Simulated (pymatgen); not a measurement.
# Site occupancy in a powder pattern: As for P in Ti₄PbP₆O₂₄

Ti₄PbP₆O₂₄ in the trigonal space group R3̄; a = 8.446 Å and c = 22.957 Å (computed by DFT). Kinematic patterns for Cu Kα₁ radiation (1.5406 Å), with 10 %, 30 % and 40 % of the P atoms replaced at random by As. Each pattern is scaled to its strongest line.

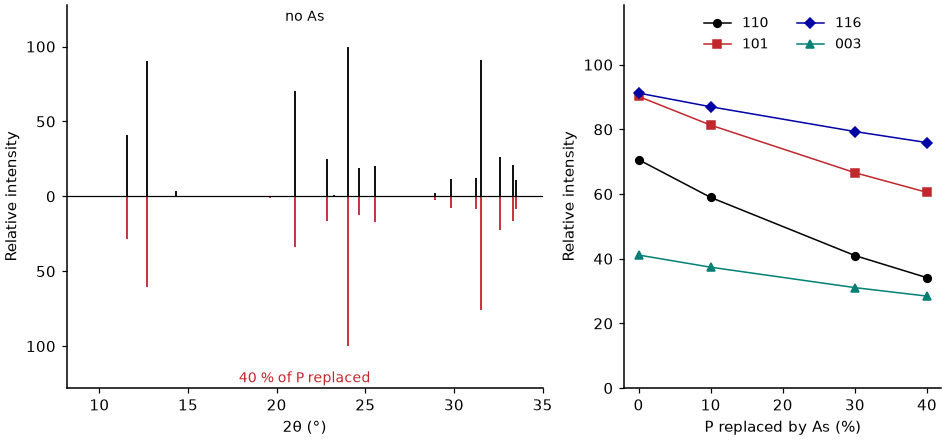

(110) at 21.02° changes most, from 71 % of the strongest line to 34 %. As has 33 electrons, P 15, so the site scatters X-rays more strongly, and lines in which it adds to or cancels the other atoms grow or fade. The cell was kept fixed, so the lines stay where they are; in a real solid solution the lattice constants would change too and shift them. The run says nothing on whether this crystal structure is the stable one.

Run times and hardware (pymatgen, X-ray powder pattern, Ti4P6PbO24): 4 runs, 2.2 to 2.5 s each, on 1 thread of Arm Neoverse N1, shared host.
